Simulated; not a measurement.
# Li: a listed cell, distorted in several ways

Aim: see how energy, forces, stress and gap of Li answer to random distortions, further strains and shifts, distortions that keep the symmetry, other functionals. Nothing is relaxed unless a step says so.

Method: DFT PBE, scalar-relativistic, plane waves, PAW.

2 further runs of the same task are left out: 1 that didn't finish, 1 set aside as unsound or not needed.

### Step 1. The system as given

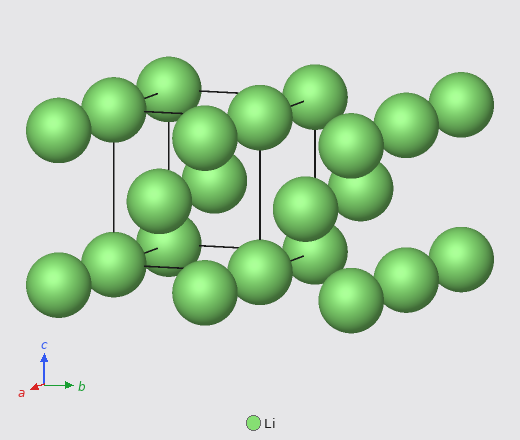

The starting structure, seen slightly off an axis (lithium green). 2×2×1 cells are drawn. Atoms on the faces are drawn again on the opposite ones. The cell drawn here is the conventional one.

Structure file:

```xyz
1
Lattice="-1.7500 1.7500 1.7500 1.7500 -1.7500 1.7500 1.7500 1.7500 -1.7500" Properties=species:S:1:pos:R:3 pbc="T T T"
Li    0.0000    0.0000    0.0000
```

The structure comes from the Crystallography Open Database.

### Step 2. A random distortion, cell strained

What differs from the listed cell: strain xx, yy, zz, yz, xz, xy = +3.4, +1.7, +2.2, -0.1, +0.1, +0.0 %.

input.yaml reads:

```yaml
crystal:
  lattice:
    - [-1.8084675, 1.77828, 1.78493]
    - [1.8132975, -1.781325, 1.792805]
    - [1.8072775, 1.780135, -1.787975]
  atoms:
    - { symbol: Li, position: [0.0, 0.0, 0.0] }
basis:
  ecutwfc: 420
kpoints:
  mp_grid: { grid: [14, 14, 14] }
hamiltonian:
  xc: pbe
scf:
  occupations: { method: gaussian, width: 0.1 }
output:
  forces: true
  stress: true
  eigenvalues: true
  populations: true
```

Run with:

```sh
> dft run input.yaml --threads 1 --pin off --max-ram 1331MiB --backend cpu --events-out ev --progress --plain --runs-dir out
```

The program printed:

```text
Warning: RAYON_NUM_THREADS=1 ignored (pool sized by the plan → 1); use --threads N
Engine: dft, x86_64-unknown-linux-gnu
Pseudopotentials: kind: paw
Pseudopotential: Li, paw, valence charge 3, recommended cutoff 420 eV (normal), Li.paw
Functional definition: PBE
  parameter kappa = 0.804
  parameter beta = 0.06672455060314922
  exchange = pbe_x(kappa = kappa, mu = beta*pi^2/3)
  correlation = pbe_c(beta = beta)
Crystal: 1 atoms, lattice volume = 23.047 Å³
Basis set: ecut = 420 eV, 439 PW (Γ), exchange–correlation on 48×48×48 points (8 copies of the dense FFT grid, shifted against one another)
Bands: 6, of which v1, the nominal top of the filled ones, is band 2 counted from 1 (1 counted from 0)
Symmetry: 2 space group operations
Space group: P-1 (ITA 2), of the structure as read, at distance tolerance 2.8e-5 Å
k-points: 1376 of 2744
Non-local potential: Li, projectors of the file, l = 0: 3, l = 1: 2, l = 2: 1
PAW form: soft (Blöchl's): semilocal exchange-correlation on the pseudo side does not see the compensation charge
PAW one-centre angular grid: Li, 110 points (default); XC on 64 Gauss nodes
Initial density: superposition of atomic densities (neutral atoms: chi_scale 0, normalization atom), corrected by the library's trained network
Initial wavefunctions: pseudopotential atomic-orbital guess
Functional: x = pbe(κ = 0.804, μ = 0.2195149727645171), c = pbe(β = 0.06672455060314922)
SCF iter   1: F=—  HF=-204.673138 eV  |F-HF|=—  |Δ(HF+E_count)|=         —  Δρ=2.30e-4  dr2=5.96e-6  ethr=1.77e-3  ⟨swp⟩=4.1  Hψ=64023  notcnv=0
preconditioner: auto → none  [metal: Δε(μ)=0.005 eV  Ē_g=9.824 eV  σ=0.100 eV  W_gap=0.03  n_scr=0 (ndim 8)  ℏωp=7.7 eV  f_vac=0.000  D(μ)=0.66/eV (n_scr^D=0)]
SCF iter   2: F=—  HF=-204.673145 eV  |F-HF|=—  |Δ(HF+E_count)|=   7.27e-6  Δρ=1.20e-4  dr2=1.69e-6  ethr=1.99e-7  ⟨swp⟩=1.7  Hψ=20211  notcnv=0
iter 3 did not close the SCF: its close was put off for the readings that it lacked (scf_convergence_deferred on its scf_iter line)
SCF iter   3: F=-204.673150 eV  HF=-204.673150 eV  |F-HF|=8.05e-9  |Δ(HF+E_count)|=   4.39e-6  Δρ=6.85e-6  dr2=7.11e-9  ethr=5.62e-8  ⟨swp⟩=1.7  Hψ=8669  notcnv=0
iter 4 did not close the SCF: its close was put off for the readings that it lacked (scf_convergence_deferred on its scf_iter line)
SCF iter   4: F=-204.673150 eV  HF=-204.673150 eV  |F-HF|=2.16e-9  |Δ(HF+E_count)|=   4.53e-9  Δρ=3.41e-6  dr2=1.56e-9  ethr=2.37e-10  ⟨swp⟩=1.6  Hψ=8526  notcnv=0
iter 5 did not close the SCF: its close was put off for the readings that it lacked (scf_convergence_deferred on its scf_iter line)
SCF iter   5: F=-204.673150 eV  HF=-204.673150 eV  |F-HF|=5.66e-12  |Δ(HF+E_count)|=   1.81e-9  Δρ=1.40e-7  dr2=1.19e-12  ethr=5.20e-11  ⟨swp⟩=2.0  Hψ=9115  notcnv=0
SCF iter   6: F=-204.673150 eV  HF=-204.673150 eV  |F-HF|=0.00e0  |Δ(HF+E_count)|=  5.54e-12  Δρ=7.72e-9  dr2=1.15e-14  ethr=1.00e-12  ⟨swp⟩=1.7  Hψ=25526  notcnv=0
SCF 1 converged in 6 iterations: F = -204.673150 eV  dr2 = 1.15e-14
SCF converged after 6 iterations
Free energy (F): -204.673150 eV
Harris-Foulkes:  -204.673150 eV  (|F-HF|=0.00e0)
Internal energy: -204.669873 eV  (E = F + TS)
E sigma→0 (E₀):  -204.671511 eV
Entropy (-TS):   -0.003276 eV (-3.276 meV/atom)
Fermi energy:    0.615694 eV
--- Per-component energies (eV) ---
  E_band       = -92.875298
  E_kinetic    = 20.782800
  E_local      = -136.017792  (includes V_loc(G=0)·N_el)
  E_nonlocal   = -33.296852
  E_hartree    = 40.493421
  E_xc         = -9.866618
  E_vxc        = -12.694184  (∫ρ·V_xc dr)
  E_paw        = -20.995283  (= ΣΔE_a)
  E_vpaw       = -12.636122  (= ΣTr[D̂ρ^β])
  E_aug_tail   = 0.000009  (compensation charges beyond the density's cutoff)
  E_ewald      = -65.769558
  E_smearing   = -0.003276  (= −TS)
  E_closure    = 0.000000  (closes the sum)
  Σ components = -204.673150   (vs F -204.673150, Δ=0.00e0)
--- Forces (eV/Å), atoms counted from 1 ---
  atom   1  Li     0.00000000     0.00000000     0.00000000
  max |Σ_I F_I| component: 0.00e0 eV/Å
--- Stress (GPa, compression-positive) ---
       -1.382832       0.004809      -0.020061
        0.004809      -1.473410       0.011252
       -0.020061       0.011252      -1.443589
  P = ⅓ Tr σ = -1.4333 GPa (-14.333 kbar)
--- Band table (eV; the first three rows and the last of 1376) ---
  k-point 0: bands = ["-46.1044", "-2.7654", "13.8954", "13.9612", "13.9918", "18.2995"]
  k-point 1: bands = ["-46.1038", "-2.6733", "13.3484", "13.5318", "13.8025", "17.2275"]
  k-point 2: bands = ["-46.1022", "-2.3970", "11.6810", "12.6803", "13.4016", "16.1901"]
  k-point 1375: bands = ["-46.0848", "5.5179", "5.7568", "5.8674", "7.7616", "7.9611"]
--- Löwdin populations: 1 site ---
  site symbol       q [e]
     0     Li      2.9167
  spilling = 0.027757 (of n_electrons = 3.000000)
```

It took 21 s on 1 thread of an x86-64 CPU, shared host; peak memory 0.52 GiB.

Per atom:

| atom | Löwdin electrons |
| --- | --- |
| Li1 | 2.92 |

### Step 3. Changed: xc lda, ecutwfc left out

input.yaml: that of step 2 with these lines changed.

```diff
@@ -7,4 +7,2 @@
     - { symbol: Li, position: [0.0, 0.0, 0.0] }
-basis:
-  ecutwfc: 420
 kpoints:
@@ -12,3 +10,3 @@
 hamiltonian:
-  xc: pbe
+  xc: lda
 scf:
@@ -17,4 +15,3 @@
   forces: true
+  eigenvalues: true
   stress: true
-  eigenvalues: true
-  populations: true
```

Run with:

```sh
> dft run input.yaml --threads 1 --pin off --max-ram 1331MiB --backend cpu --events-out ev --progress --plain --runs-dir out
```

The program printed:

```text
Warning: RAYON_NUM_THREADS=1 ignored (pool sized by the plan → 1); use --threads N
[... 3 set-up lines as earlier in the session ...]
Functional definition: SPW92
  exchange = slater_x
  correlation = pw_c
Crystal: 1 atoms, lattice volume = 23.047 Å³
Basis set: ecut = 420 eV, 439 PW (Γ)
Bands: 6, of which v1, the nominal top of the filled ones, is band 2 counted from 1 (1 counted from 0)
[... 2 set-up lines as earlier in the session ...]
k-points: 1376 of 2744
[... 5 set-up lines as earlier in the session ...]
Functional: x = slater, c = lda
SCF iter   1: F=—  HF=-201.614220 eV  |F-HF|=—  |Δ(HF+E_count)|=         —  Δρ=4.13e-3  dr2=1.04e-3  ethr=1.77e-3  ⟨swp⟩=3.2  Hψ=63010  notcnv=0
preconditioner: auto → none  [metal: Δε(μ)=0.003 eV  Ē_g=9.751 eV  σ=0.100 eV  W_gap=0.02  n_scr=0 (ndim 8)  ℏωp=7.7 eV  f_vac=0.000  D(μ)=0.67/eV (n_scr^D=0)]
SCF iter   2: F=—  HF=-201.610513 eV  |F-HF|=—  |Δ(HF+E_count)|=   3.71e-3  Δρ=1.61e-3  dr2=1.57e-4  ethr=3.46e-5  ⟨swp⟩=2.0  Hψ=21309  notcnv=0  defer=23
SCF iter   3: F=—  HF=-201.609891 eV  |F-HF|=—  |Δ(HF+E_count)|=   6.22e-4  Δρ=6.22e-5  dr2=1.14e-6  ethr=5.22e-6  ⟨swp⟩=2.0  Hψ=9847  notcnv=0  defer=23
SCF iter   4: F=—  HF=-201.609892 eV  |F-HF|=—  |Δ(HF+E_count)|=   3.94e-7  Δρ=3.56e-6  dr2=3.03e-9  ethr=3.81e-8  ⟨swp⟩=1.0  Hψ=7741  notcnv=0  defer=23
iter 5 did not close the SCF: its close was put off for the readings that it lacked (scf_convergence_deferred on its scf_iter line)
SCF iter   5: F=-201.609892 eV  HF=-201.609892 eV  |F-HF|=2.19e-12  |Δ(HF+E_count)|=   1.77e-9  Δρ=1.19e-7  dr2=1.60e-12  ethr=1.01e-10  ⟨swp⟩=1.5  Hψ=8505  notcnv=0  defer=23
SCF iter   6: F=-201.609892 eV  HF=-201.609892 eV  |F-HF|=5.68e-14  |Δ(HF+E_count)|=  2.42e-12  Δρ=4.45e-9  dr2=1.57e-15  ethr=1.00e-12  ⟨swp⟩=2.1  Hψ=25911  notcnv=0
SCF 1 converged in 6 iterations: F = -201.609892 eV  dr2 = 1.57e-15
SCF converged after 6 iterations
Free energy (F): -201.609892 eV
Harris-Foulkes:  -201.609892 eV  (|F-HF|=5.68e-14)
Internal energy: -201.606568 eV  (E = F + TS)
E sigma→0 (E₀):  -201.608230 eV
Entropy (-TS):   -0.003323 eV (-3.323 meV/atom)
Fermi energy:    0.516641 eV
--- Per-component energies (eV) ---
  E_band       = -91.355702
  E_kinetic    = 20.734813
  E_local      = -135.625641  (includes V_loc(G=0)·N_el)
  E_nonlocal   = -33.142628
  E_hartree    = 40.256235
  E_xc         = -9.611684
  E_vxc        = -12.523989  (∫ρ·V_xc dr)
  E_paw        = -18.448113  (= ΣΔE_a)
  E_vpaw       = -11.310734  (= ΣTr[D̂ρ^β])
  E_aug_tail   = 0.000008  (compensation charges beyond the density's cutoff)
  E_ewald      = -65.769558
  E_smearing   = -0.003323  (= −TS)
  E_closure    = 0.000000  (closes the sum)
  Σ components = -201.609892   (vs F -201.609892, Δ=0.00e0)
--- Forces (eV/Å), atoms counted from 1 ---
  atom   1  Li     0.00000000     0.00000000     0.00000000
  max |Σ_I F_I| component: 0.00e0 eV/Å
--- Stress (GPa, compression-positive) ---
       -2.035817       0.004710      -0.019488
        0.004710      -2.125933       0.011189
       -0.019488       0.011189      -2.097103
  P = ⅓ Tr σ = -2.0863 GPa (-20.863 kbar)
--- Band table (eV; the first three rows and the last of 1376) ---
  k-point 0: bands = ["-45.3063", "-2.8135", "13.5437", "13.6074", "13.6369", "18.1846"]
  k-point 1: bands = ["-45.3057", "-2.7229", "13.0362", "13.1998", "13.4605", "17.1450"]
  k-point 2: bands = ["-45.3039", "-2.4509", "11.4555", "12.3760", "13.0889", "16.1064"]
  k-point 1375: bands = ["-45.2844", "5.3338", "5.5699", "5.6792", "7.7237", "7.9220"]
```

It took 20 s on 1 thread of an x86-64 CPU, shared host; peak memory 0.54 GiB.

| run | ending | energy change | pressure (GPa) | gap (eV) | force (eV/Å) | cycles | time |
| --- | --- | --- | --- | --- | --- | --- | --- |
| step 2 | converged | - | -1.4 | 0.00 | 0.00 | 6 | 21 s |
| variant | converged | not comparable | -2.1 | 0.00 | 0.00 | 6 | 20 s |

A change of functional puts the total energy on another scale; the pressure goes from -1.4 to -2.1 GPa. At this fixed cell a lower pressure means that this functional prefers a smaller volume than the reference.

### Step 4. A distortion of lower symmetry

What differs from the listed cell: strain xx, yy, zz, yz, xz, xy = -3.1, -3.1, -3.1, -2.0, -2.0, -2.0 %.

input.yaml reads:

```yaml
crystal:
  lattice:
    - [-1.766415, 1.696415, 1.696415]
    - [1.696415, -1.766415, 1.696415]
    - [1.696415, 1.696415, -1.766415]
  atoms:
    - { symbol: Li, position: [0.0, 0.0, 0.0] }
basis:
  ecutwfc: 420
kpoints:
  mp_grid: { grid: [15, 15, 15] }
hamiltonian:
  xc: pbe
scf:
  occupations: { method: gaussian, width: 0.1 }
output:
  forces: true
  stress: true
  eigenvalues: true
```

Run with:

```sh
> dft run input.yaml --threads 1 --pin off --max-ram 1331MiB --backend cpu --events-out ev --progress --plain --runs-dir out
```

The program printed:

```text
Warning: RAYON_NUM_THREADS=1 ignored (pool sized by the plan → 1); use --threads N
[... 8 set-up lines as earlier in the session ...]
Crystal: 1 atoms, lattice volume = 19.503 Å³
Basis set: ecut = 420 eV, 375 PW (Γ), exchange–correlation on 40×40×40 points (8 copies of the dense FFT grid, shifted against one another)
Bands: 6, of which v1, the nominal top of the filled ones, is band 2 counted from 1 (1 counted from 0)
Symmetry: 12 space group operations
Space group: R-3m (ITA 166), of the structure as read, at distance tolerance 2.7e-5 Å
k-points: 344 of 3375
[... 6 set-up lines as earlier in the session ...]
SCF iter   1: F=—  HF=-204.681344 eV  |F-HF|=—  |Δ(HF+E_count)|=         —  Δρ=1.35e-4  dr2=2.03e-6  ethr=1.77e-3  ⟨swp⟩=4.1  Hψ=16171  notcnv=0
preconditioner: auto → none  [metal: Δε(μ)=0.014 eV  Ē_g=10.938 eV  σ=0.100 eV  W_gap=0.08  n_scr=0 (ndim 8)  ℏωp=8.4 eV  f_vac=0.000  D(μ)=0.58/eV (n_scr^D=0)]
SCF iter   2: F=—  HF=-204.681338 eV  |F-HF|=—  |Δ(HF+E_count)|=   5.54e-6  Δρ=6.91e-5  dr2=5.53e-7  ethr=6.76e-8  ⟨swp⟩=2.0  Hψ=5321  notcnv=0
iter 3 did not close the SCF: its close was put off for the readings that it lacked (scf_convergence_deferred on its scf_iter line)
SCF iter   3: F=-204.681338 eV  HF=-204.681338 eV  |F-HF|=2.44e-9  |Δ(HF+E_count)|=   5.06e-7  Δρ=5.09e-6  dr2=3.61e-9  ethr=1.84e-8  ⟨swp⟩=2.0  Hψ=2456  notcnv=0
iter 4 did not close the SCF: its close was put off for the readings that it lacked (scf_convergence_deferred on its scf_iter line)
SCF iter   4: F=-204.681338 eV  HF=-204.681338 eV  |F-HF|=4.63e-11  |Δ(HF+E_count)|=   3.00e-9  Δρ=7.71e-7  dr2=6.74e-11  ethr=1.20e-10  ⟨swp⟩=2.2  Hψ=2448  notcnv=0
iter 5 did not close the SCF: its close was put off for the readings that it lacked (scf_convergence_deferred on its scf_iter line)
SCF iter   5: F=-204.681338 eV  HF=-204.681338 eV  |F-HF|=1.19e-12  |Δ(HF+E_count)|=  5.67e-11  Δρ=6.65e-8  dr2=3.72e-13  ethr=2.25e-12  ⟨swp⟩=2.1  Hψ=2456  notcnv=0
SCF iter   6: F=-204.681338 eV  HF=-204.681338 eV  |F-HF|=0.00e0  |Δ(HF+E_count)|=  9.95e-13  Δρ=2.75e-9  dr2=9.62e-16  ethr=1.00e-12  ⟨swp⟩=1.8  Hψ=6374  notcnv=0
SCF 1 converged in 6 iterations: F = -204.681338 eV  dr2 = 9.62e-16
SCF converged after 6 iterations
Free energy (F): -204.681338 eV
Harris-Foulkes:  -204.681338 eV  (|F-HF|=0.00e0)
Internal energy: -204.678425 eV  (E = F + TS)
E sigma→0 (E₀):  -204.679882 eV
Entropy (-TS):   -0.002913 eV (-2.913 meV/atom)
Fermi energy:    1.174430 eV
--- Per-component energies (eV) ---
  E_band       = -90.836899
  E_kinetic    = 21.339504
  E_local      = -131.027730  (includes V_loc(G=0)·N_el)
  E_nonlocal   = -33.226622
  E_hartree    = 38.877125
  E_xc         = -10.129582
  E_vxc        = -13.041680  (∫ρ·V_xc dr)
  E_paw        = -21.016523  (= ΣΔE_a)
  E_vpaw       = -12.634628  (= ΣTr[D̂ρ^β])
  E_aug_tail   = 0.000007  (compensation charges beyond the density's cutoff)
  E_ewald      = -69.494604
  E_smearing   = -0.002913  (= −TS)
  E_closure    = 0.000000  (closes the sum)
  Σ components = -204.681338   (vs F -204.681338, Δ=0.00e0)
--- Forces (eV/Å), atoms counted from 1 ---
  atom   1  Li     0.00000000    -0.00000000     0.00000000
  max |Σ_I F_I| component: 1.03e-32 eV/Å
--- Stress (GPa, compression-positive) ---
        0.556013       0.575013       0.575013
        0.575013       0.556013       0.575013
        0.575013       0.575013       0.556013
  P = ⅓ Tr σ = 0.5560 GPa (5.560 kbar)
--- Band table (eV; the first three rows and the last of 344) ---
  k-point 0: bands = ["-45.3114", "-2.4742", "15.6749", "15.6749", "16.9562", "20.4215"]
  k-point 1: bands = ["-45.3103", "-2.3849", "15.3494", "15.5579", "16.2589", "19.5725"]
  k-point 2: bands = ["-45.3071", "-2.1165", "14.4840", "14.6155", "15.2042", "18.5205"]
  k-point 343: bands = ["-45.2728", "6.1479", "6.7875", "7.0166", "9.1808", "9.8475"]
```

Wall time 5.1 s (1 thread of an x86-64 CPU, shared host); peak memory 0.33 GiB.

### Step 5. A change within the space group

What differs from the listed cell: strain xx, yy, zz, yz, xz, xy = -1.8, -1.8, -1.8, +0.0, +0.0, +0.0 %.

input.yaml reads:

```yaml
crystal:
  lattice:
    - [-1.7177125, 1.7177125, 1.7177125]
    - [1.7177125, -1.7177125, 1.7177125]
    - [1.7177125, 1.7177125, -1.7177125]
  atoms:
    - { symbol: Li, position: [0.0, 0.0, 0.0] }
basis:
  ecutwfc: 420
kpoints:
  mp_grid: { grid: [16, 16, 16] }
hamiltonian:
  xc: pbe
scf:
  occupations: { method: gaussian, width: 0.1 }
output:
  forces: true
  stress: true
  eigenvalues: true
```

Run with:

```sh
> dft run input.yaml --threads 1 --pin off --max-ram 1331MiB --backend cpu --events-out ev --progress --plain --runs-dir out
```

The program printed:

```text
Warning: RAYON_NUM_THREADS=1 ignored (pool sized by the plan → 1); use --threads N
[... 8 set-up lines as earlier in the session ...]
Crystal: 1 atoms, lattice volume = 20.273 Å³
Basis set: ecut = 420 eV, 381 PW (Γ), exchange–correlation on 40×40×40 points (8 copies of the dense FFT grid, shifted against one another)
Bands: 6, of which v1, the nominal top of the filled ones, is band 2 counted from 1 (1 counted from 0)
Symmetry: 48 space group operations
Space group: Im-3m (ITA 229), of the structure as read, at distance tolerance 2.7e-5 Å
k-points: 145 of 4096
[... 6 set-up lines as earlier in the session ...]
SCF iter   1: F=—  HF=-204.688055 eV  |F-HF|=—  |Δ(HF+E_count)|=         —  Δρ=1.36e-4  dr2=2.70e-6  ethr=1.77e-3  ⟨swp⟩=4.0  Hψ=6823  notcnv=0
preconditioner: auto → none  [metal: Δε(μ)=0.035 eV  Ē_g=10.686 eV  σ=0.100 eV  W_gap=0.19  n_scr=0 (ndim 8)  ℏωp=8.2 eV  f_vac=0.000  D(μ)=0.57/eV (n_scr^D=0)]
SCF iter   2: F=—  HF=-204.688044 eV  |F-HF|=—  |Δ(HF+E_count)|=   1.11e-5  Δρ=6.78e-5  dr2=6.88e-7  ethr=8.99e-8  ⟨swp⟩=2.0  Hψ=2236  notcnv=0
iter 3 did not close the SCF: its close was put off for the readings that it lacked (scf_convergence_deferred on its scf_iter line)
SCF iter   3: F=-204.688044 eV  HF=-204.688044 eV  |F-HF|=6.43e-9  |Δ(HF+E_count)|=   1.53e-7  Δρ=5.19e-6  dr2=2.41e-9  ethr=2.29e-8  ⟨swp⟩=2.0  Hψ=1031  notcnv=0
iter 4 did not close the SCF: its close was put off for the readings that it lacked (scf_convergence_deferred on its scf_iter line)
SCF iter   4: F=-204.688044 eV  HF=-204.688044 eV  |F-HF|=1.39e-10  |Δ(HF+E_count)|=   6.83e-9  Δρ=7.18e-7  dr2=6.05e-11  ethr=8.04e-11  ⟨swp⟩=2.5  Hψ=1035  notcnv=0
iter 5 did not close the SCF: its close was put off for the readings that it lacked (scf_convergence_deferred on its scf_iter line)
SCF iter   5: F=-204.688044 eV  HF=-204.688044 eV  |F-HF|=1.99e-13  |Δ(HF+E_count)|=  1.47e-10  Δρ=6.45e-8  dr2=3.41e-13  ethr=2.02e-12  ⟨swp⟩=2.0  Hψ=961  notcnv=0
SCF iter   6: F=-204.688044 eV  HF=-204.688044 eV  |F-HF|=2.84e-14  |Δ(HF+E_count)|=  2.27e-13  Δρ=9.94e-10  dr2=1.22e-16  ethr=1.00e-12  ⟨swp⟩=1.8  Hψ=2703  notcnv=0
SCF 1 converged in 6 iterations: F = -204.688044 eV  dr2 = 1.22e-16
SCF converged after 6 iterations
Free energy (F): -204.688044 eV
Harris-Foulkes:  -204.688044 eV  (|F-HF|=2.84e-14)
Internal energy: -204.685173 eV  (E = F + TS)
E sigma→0 (E₀):  -204.686608 eV
Entropy (-TS):   -0.002871 eV (-2.871 meV/atom)
Fermi energy:    1.012344 eV
--- Per-component energies (eV) ---
  E_band       = -91.313655
  E_kinetic    = 21.200612
  E_local      = -132.165055  (includes V_loc(G=0)·N_el)
  E_nonlocal   = -33.243625
  E_hartree    = 39.243433
  E_xc         = -10.066747
  E_vxc        = -12.958516  (∫ρ·V_xc dr)
  E_paw        = -21.011189  (= ΣΔE_a)
  E_vpaw       = -12.633941  (= ΣTr[D̂ρ^β])
  E_aug_tail   = 0.000003  (compensation charges beyond the density's cutoff)
  E_ewald      = -68.642605
  E_smearing   = -0.002871  (= −TS)
  E_closure    = 0.000000  (closes the sum)
  Σ components = -204.688044   (vs F -204.688044, Δ=0.00e0)
--- Forces (eV/Å), atoms counted from 1 ---
  atom   1  Li     0.00000000    -0.00000000    -0.00000000
  max |Σ_I F_I| component: 1.72e-32 eV/Å
--- Stress (GPa, compression-positive) ---
       -0.004551      -0.000000      -0.000000
       -0.000000      -0.004551       0.000000
        0.000000      -0.000000      -0.004551
  P = ⅓ Tr σ = -0.0046 GPa (-0.046 kbar)
--- Band table (eV; the first three rows and the last of 145) ---
  k-point 0: bands = ["-45.4920", "-2.5510", "15.6279", "15.6279", "15.6279", "20.3913"]
  k-point 1: bands = ["-45.4913", "-2.4769", "15.1250", "15.2505", "15.4979", "19.2311"]
  k-point 2: bands = ["-45.4892", "-2.2544", "13.6586", "14.4464", "15.1294", "18.1906"]
  k-point 144: bands = ["-45.4595", "6.5445", "6.5445", "6.5445", "8.7967", "8.7967"]
```

Wall time 2.2 s (1 thread of an x86-64 CPU, shared host); peak memory 0.29 GiB.

(Part 1 of 2 ends here.)
